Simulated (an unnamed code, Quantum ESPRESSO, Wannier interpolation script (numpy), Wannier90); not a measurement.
# Berry curvature and Hall response of FeCo, part 3 of 3

Aim: the intrinsic anomalous Hall and Nernst conductivities of FeCo, and how far they are converged.

Quantum ESPRESSO and Wannier90; PBE, plane waves, spinors with spin–orbit coupling; Wannier interpolation.

So far. Step 2 (The state with spin–orbit coupling): The run ends ferromagnetic, in the typed pattern.

### 9. Interpolation on dense meshes

Level of this step: Wannier interpolation of PBE plane-wave DFT on spinors with spin-orbit coupling, PseudoDojo norm-conserving fully relativistic potentials; rigid bands, intrinsic parts; majority spin along the axis (Wannier interpolation script (numpy)).

The Berry curvature peaks sharply where spin–orbit coupling splits states near the Fermi energy, so the sum is repeated on finer meshes, and a temperature smooths the occupation step.

A script takes Wannier90's subspace and gauge as they are, with no iterations of its own, and reads the exact spin matrices. Pairs of states closer than 0.02 eV are damped in the spin and orbital sums (the key broadening serves the optics alone). Meshes are rounded to multiples of the Wannier mesh, and the results are averaged over the point group, which imposes its zeros and equalities. Vectors are given as (σ_yz, σ_zx, σ_xy). The axis is that of the majority spin, which the programs print as a positive magnetization (up less down electrons); the magnetic moment of electrons points against their spin, so papers that count along it give the other sign.

The input, berry.in:

```
seed = w
model = wannier90
reduce_mesh = true
fermi_energy = 18.41456
temperature = 100
threads = 2
electrons = 17
moments = 0.000 0.000 2.872  -0.000 0.000 1.821
meshes = 20 20 20  40 40 40  65 65 65
outer_window = 9.12 68.38
frozen_window = 9.12 21.41
broadening = 0.1
plane = -0.5 -0.5 -0.0  1 0 0  0 1 0
plane_points = 61
node_window = 0.2
node_mesh = 14
```

Launch:

```sh
> python berry.py berry.in
```

The program printed:

```text
Wannier interpolation of Berry-phase quantities

 bands 74, functions 36, k-points 125 (5 5 5), neighbours 6
 states in the outer window: 64 to 73; frozen: 20 to 24
 subspace: Omega_I = 19.6682 A^2 [...]; least singular value of the projections 2.53e-01; [...]; share on the trial orbitals 0.9805
 total spread 36.0282 A^2
   n      centre (A)                     spread (A^2)
   1    1.4285    1.4285    1.4285     1.6540
   2    1.4285    1.4285    1.4285     1.6930
   3    1.4285    1.4285    1.4285     1.5873
   4    1.4285    1.4285    1.4285     1.6297
   5    1.4285    1.4285    1.4285     1.5873
   6    1.4285    1.4285    1.4285     1.6297
[...]
sums are averaged over 16 operations of the point group (8 with time reversal)
 Fermi level of the model for 17 electrons at 100 K: 18.4211 eV (+7 meV from the typed one)
 model ready after 11 s

 anomalous Hall conductivity at the Fermi level (S/cm)
   mesh            T = 0: yz          zx          xy    |  T: yz          zx          xy       seconds   points summed
   20   20   20          0.0         0.0      -327.2  |         0.0         0.0      -309.3      11.6      8000
   40   40   40          0.0         0.0      -549.7  |         0.0         0.0      -392.9      13.6      9375
   65   65   65          0.0         0.0      -217.4  |         0.0         0.0      -245.7      35.0     24500
 mesh 20 20 20: spin Hall z:xy x:yz y:zx       1.0     628.1     805.6; orbital    1689.6    1628.1    1633.3; Nernst   0.000   0.000   0.276
 mesh 40 40 40: spin Hall z:xy x:yz y:zx       7.8     588.1     826.3; orbital    1764.0    1697.7    1625.5; Nernst   0.000   0.000  -0.340
 mesh 65 65 65: spin Hall z:xy x:yz y:zx       1.4     595.7     743.8; orbital    1648.0    1614.8    1572.9; Nernst   0.000   0.000   0.727
 largest part removed by the averaging on the shifted mesh 20 20 20 (noise of model and mesh): ahc 32, shc 170, ohc 51

 at the Fermi level, T = 100 K: states below 17.000, density of states 1.260 /eV a cell
 anomalous Nernst conductivity yz zx xy (A/(m K)):     0.000     0.000     0.727
 plasma energies xx yy zz (eV):    6.448    6.448    6.345
 spin moment of the model (muB):    0.000    0.000    4.615
 orbital moment about the atoms (muB):   0.0000   0.0000   0.1480
 spin Hall conductivity ((hbar/e) S/cm); rows current, columns field
   x         0.0        0.0        0.0
             0.0        0.0      595.7
             0.0     -743.8        0.0
   y         0.0        0.0     -595.7
             0.0        0.0        0.0
           743.8        0.0        0.0
   z         0.0        1.4        0.0
            -1.4        0.0        0.0
             0.0        0.0        0.0
 orbital (atom-centred) Hall conductivity ((hbar/e) S/cm); rows current, columns field
   x         0.0        0.0        0.0
             0.0        0.0     1614.8
             0.0    -1572.9        0.0
   y         0.0        0.0    -1614.8
             0.0        0.0        0.0
          1572.9        0.0        0.0
   z         0.0     1648.0        0.0
         -1648.0        0.0        0.0
             0.0        0.0        0.0
[...]
curvature map on 61 x 61 points: largest |Omega| x y z (A^2)        0.0        0.0        3.3

 touching points of neighbouring bands within 0.2 eV: 11 found (7 s; the search isn't exhaustive)
    k (fractional)              lower band  E-EF (eV)  Chern number
  -0.0113   0.3807   0.0000       19      -0.039 line or unresolved
   0.3807  -0.0113   0.0000       19      -0.039 line or unresolved
  -0.0163  -0.3606   0.0000       19       0.039 line or unresolved
  -0.3606  -0.0163   0.0000       19       0.039 line or unresolved
   0.0000   0.0000   0.4424       20      -0.185 line or unresolved
   0.4400  -0.0408   0.0000       19      -0.194 line or unresolved
  -0.0408   0.4400   0.0000       19      -0.194 line or unresolved
   0.4411   0.0937   0.0000       19      -0.121 line or unresolved
   0.0937   0.4411   0.0000       19      -0.121 line or unresolved
  -0.0142   0.3667   0.0000       19       0.015 line or unresolved
   0.3667  -0.0142   0.0000       19       0.015 line or unresolved

 done after 87 s
```

Run time: 87 s. Hardware: 2 threads of Arm Neoverse V1, shared host; peak memory 0.59 GiB; 2.6 min of CPU time.

The model follows the run's bands within 1.5 eV of the Fermi energy to 7.9 meV r.m.s. and 86 meV at worst, inside the 50 and 400 meV that were set as limits.

On the meshes from coarse to fine the Hall conductivity along the spin axis at 100 K reads -309, -393 and -246 S/cm. The last step changes it by about 60 %, so the sum is not converged.

On the meshes from coarse to fine the spin Hall component z:xy at 100 K reads 1, 8 and 1 (hbar/e) S/cm. The value is small, and the last step changes it by about 6.

T = 100 K, mesh [65, 65, 65]. The anomalous Hall conductivity, xy by shift of the Fermi energy, zero at the neutral filling:

```
shift of the Fermi energy (eV)  anomalous Hall conductivity, xy (S/cm)
                          -1.4                                    -163
                          -1.2                                    -654
                          -1.0                                    -330
                          -0.8                                     121
                          -0.6                                   -98.7
                          -0.4                                    -123
                          -0.2                                    -226
                           0.0                                    -246
                           0.2                                   -30.3
                           0.4                                    -790
                           0.6                                    -341
                           0.8                                     441
                           1.0                                     143
                           1.2                                     359
                           1.4                                   -78.7
```

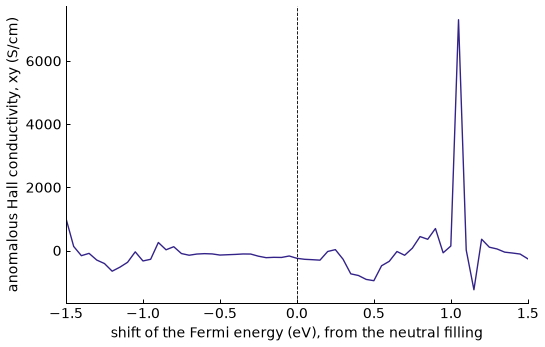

Anomalous Hall conductivity, xy against shift of the Fermi energy.

T = 100 K, mesh [65, 65, 65]. Spin Hall conductivity, z:xy against shift of the Fermi energy, zero at the neutral filling:

```
shift of the Fermi energy (eV)  spin Hall conductivity, z:xy ((hbar/e) S/cm)
                         -1.50                                           288
                         -1.25                                           145
                         -1.00                                           287
                         -0.75                                          26.5
                         -0.50                                          19.9
                         -0.25                                          -0.3
                          0.00                                          1.40
                          0.25                                           219
                          0.50                                          74.2
                          0.75                                           358
                          1.00                                           230
                          1.25                                           123
                          1.50                                           320
```

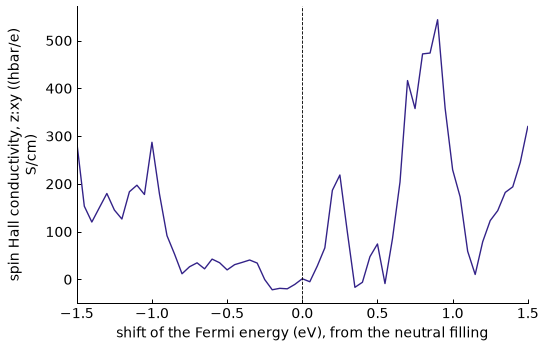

Spin Hall conductivity, z:xy against shift of the Fermi energy.

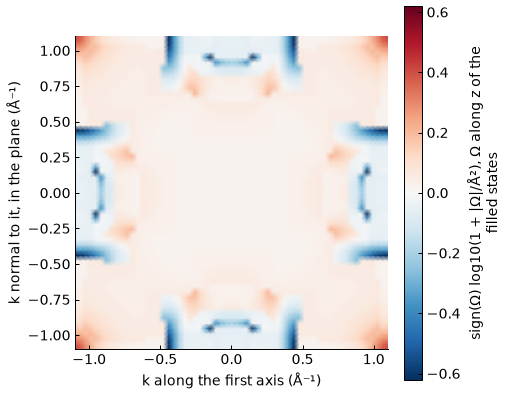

Sign(Ω) log10(1 + |Ω|/Å²), Ω along z of the filled states over k along [1.0, 0.0, 0.0] and k along [0.0, 1.0, 0.0].

Touching points found near the Fermi energy:

```
     k1       k2      k3  lower band of the model  E - EF (eV)  Chern number (0: line or unresolved)
-0.0113   0.3807       0                       19       -0.039                                     0
 0.3807  -0.0113       0                       19       -0.039                                     0
-0.0163  -0.3606       0                       19        0.039                                     0
-0.3606  -0.0163       0                       19        0.039                                     0
      0        0  0.4424                       20       -0.185                                     0
   0.44  -0.0408       0                       19       -0.194                                     0
-0.0408     0.44       0                       19       -0.194                                     0
 0.4411   0.0937       0                       19       -0.121                                     0
 0.0937   0.4411       0                       19       -0.121                                     0
-0.0142   0.3667       0                       19        0.015                                     0
 0.3667  -0.0142       0                       19        0.015                                     0
```

Lorentzian half width 0.1 eV; sound only where both levels lie in the frozen window. The interband conductivity by photon energy:

```
photon energy (eV)  Re xx = Re yy (S/cm)  Re zz (S/cm)  Re xy (S/cm)  Im xy (S/cm)
              0.00                  3060          3407          -160             0
              1.00                  4601          4630          -336           100
              2.00                  6718          6714          -261          -315
              3.00                  7689          7678            74          -189
              4.00                  3865          3869            84           -79
              5.00                  2621          2623            72           -57
              6.00                  2711          2716           107           -23
```

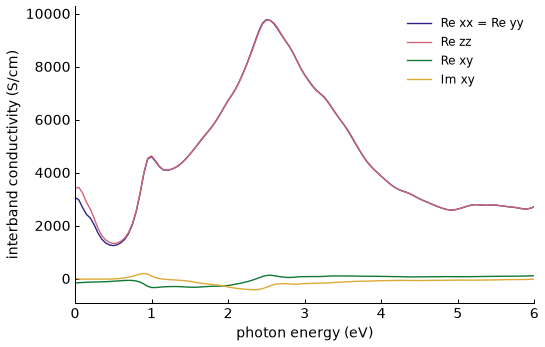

Interband conductivity against photon energy.

### 10. Spin Hall conductivity by postw90

postw90 gives one component by its own formula, as a check of size and sign.

The input, w.win:

```
(the same file with)
berry = true
berry_task = shc
shc_method = qiao
berry_kmesh = 15 15 15
shc_alpha = 1
shc_beta = 2
shc_gamma = 3
kubo_adpt_smr = false
kubo_smr_fixed_en_width = 0.1
fermi_energy_min = 17.4146
fermi_energy_max = 19.4146
fermi_energy_step = 0.1
```

Launch:

```sh
> OMP_NUM_THREADS=1 mpirun -n 2 postw90.x w > shc.out
```

The program printed:

```text
[excerpt: banners, tables of k-points and intermediate centres left out]
                                    SYSTEM
                                    ------
                              Lattice Vectors (Ang)
                    a_1     2.857000   0.000000   0.000000
                    a_2     0.000000   2.857000   0.000000
                    a_3     0.000000   0.000000   2.857000
                   Unit Cell Volume:      23.32012  (Ang^3)
                        Reciprocal-Space Vectors (Ang^-1)
                    b_1     2.199225   0.000000   0.000000
                    b_2     0.000000   2.199225   0.000000
                    b_3     0.000000   0.000000   2.199225
 *----------------------------------------------------------------------------*
 |   Site       Fractional Coordinate          Cartesian Coordinate (Ang)     |
 +----------------------------------------------------------------------------+
 | fe   1   0.50000   0.50000   0.50000   |    1.42850   1.42850   1.42850    |
 | co   1   0.00000   0.00000   0.00000   |    0.00000   0.00000   0.00000    |
 *----------------------------------------------------------------------------*
 *-------------------------------- POSTW90 -----------------------------------*
 |  Number of Wannier Functions               :                36             |
 |  Number of electrons per state             :                 1             |
 |  Scissor shift applied to conduction bands :             0.000             |
 |  Number of valence bands                   :       not defined             |
 |  Fermi energy     :      21 steps from   17.415 to   19.415 eV             |
 |  Output verbosity (1=low, 5=high)          :                 1             |
 |  Timing Level (1=low, 5=high)              :                 1             |
[... cut ...]
 +----------------------------------------------------------------------------+
 | Completeness relation is fully satisfied [Eq. (B1), PRB 56, 12847 (1997)]  |
 +----------------------------------------------------------------------------+
 |                  b_k Vectors (Ang^-1) and Weights (Ang^2)                  |
 |                  ----------------------------------------                  |
 |            No.         b_k(x)      b_k(y)      b_k(z)        w_b           |
 |            ---        --------------------------------     --------        |
 +----------------------------------------------------------------------------+
 |                           b_k Directions (Ang^-1)                          |
 |                           -----------------------                          |
 |            No.           x           y           z                         |
 |            ---        --------------------------------                     |
 +----------------------------------------------------------------------------+
 Reading restart information from file w.chk :
 written on   at 21:05:14 ... done
 Reading overlaps from w.mmn in get_AA_R
 Reading spin matrices from w.spn in get_SS_R : Created
 Reading spin matrices from w.spn in get_SHC_R : Created
 Reading overlaps from w.mmn in get_SHC_R
 Properties calculated in module  b e r r y
   * Spin Hall Conductivity
     Qiao's SHC (Phys.Rev.B 98.214402)
     Fermi energy scan
 Calculation started
   k-points       wall      diff
 Interpolation grid: 15 15 15
 Using fixed smearing
       fixed smearing width    0.100 eV
 Output data files related to Spin Hall conductivity:
   * w-shc-fermiscan.dat
 All done: postw90 exiting
```

T = 0 K, mesh [15, 15, 15]. Spin Hall conductivity, z:xy against shift of the Fermi energy, zero at the Fermi energy typed for the model:

```
shift of the Fermi energy (eV)  spin Hall conductivity, z:xy ((hbar/e) S/cm)
                        -1.000                                           206
                        -0.900                                           242
                        -0.800                                           275
                        -0.700                                          23.2
                        -0.600                                            37
                        -0.500                                           7.8
                        -0.400                                          38.8
                        -0.300                                           123
                        -0.200                                            25
                        -0.100                                           9.9
                         0.000                                          -2.7
                         0.100                                          10.6
                         0.200                                           108
                         0.300                                          94.5
                         0.400                                          -7.8
                         0.500                                            -6
                         0.600                                          18.2
                         0.700                                           105
                         0.800                                           267
                         0.900                                           207
                         1.000                                           189
```

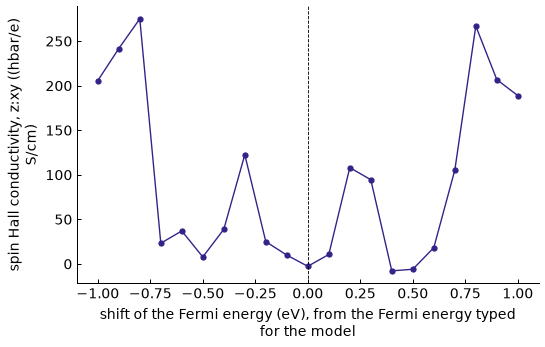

Spin Hall conductivity, z:xy against shift of the Fermi energy.

The scan is centred on the Fermi energy typed for the model. At zero temperature and on this coarse mesh it is a rough check: at zero shift it gives -2.7, and the dense sum at 100 K gave 1.4 for this component. The two also damp close pairs of states differently (0.1 and 0.02 eV), which matters where spin–orbit splittings are that small.

### 11. Summary of results

```json
{
  "state": "ferromagnetic",
  "anomalous Hall conductivity at 100 K (yz, zx, xy)": "0, 0, -246 S/cm",
  "anomalous Nernst conductivity at 100 K": "0, 0, 0.73 A/(m K), in doubt",
  "spin Hall conductivity z:xy (spin:current,field) at 100 K": "1 (hbar/e) S/cm",
  "Wannier functions": "36, miss along the path 7.9 meV r.m.s. near the Fermi energy"
}
```

What this shows: At 100 K the intrinsic Hall conductivity along the spin axis is -246 S/cm (in doubt, see below). The spin Hall conductivity z:xy is 1 (hbar/e) S/cm (in doubt, see below). In doubt: the Hall value (not converged in the mesh), the Nernst value (not converged in the mesh) and the spin Hall value (on the coarsest mesh the averaging over the point group removed a part that isn't small against it). A shift of the Fermi energy by ±0.1 eV moves the largest component between -290 and -173 S/cm, so doping, disorder or another functional can change it much. Narrow spikes in the scan can be artefacts of the mesh. The curvature on the map reaches about 3.3 Å². In the results only the spin Hall component with the spin along the moments is given; where spin–orbit splittings are small, it also hangs on the damping of close pairs (0.02 eV here). Only the intrinsic part is computed; wherever there are carriers, scattering adds side-jump and skew parts of either sign. The typed magnetic state was kept; it was not shown to be the lowest, and a real sample may order otherwise.

[Logs and program files are shortened in this print: banners, set-up blocks, solver, clock and traceback lines can be left out without a mark of their own.]

[Logs are printed without paths, hosts, clocks, repeated set-up lines and the standing remarks that a program may print on its own settings, such as how far it seeks lower states.]

[Hosts, paths, dates, database ids (printed as entryN), source tags and the programs' standing remarks are cut or masked in the printed files.]

[Where a cell is said to come from a database of computed structures, the database is the Materials Project.]

[Lattice constants of own cells that a recipe calls measured were typed without a cited source.]

[This study's Quantum ESPRESSO runs used version 7.5.]
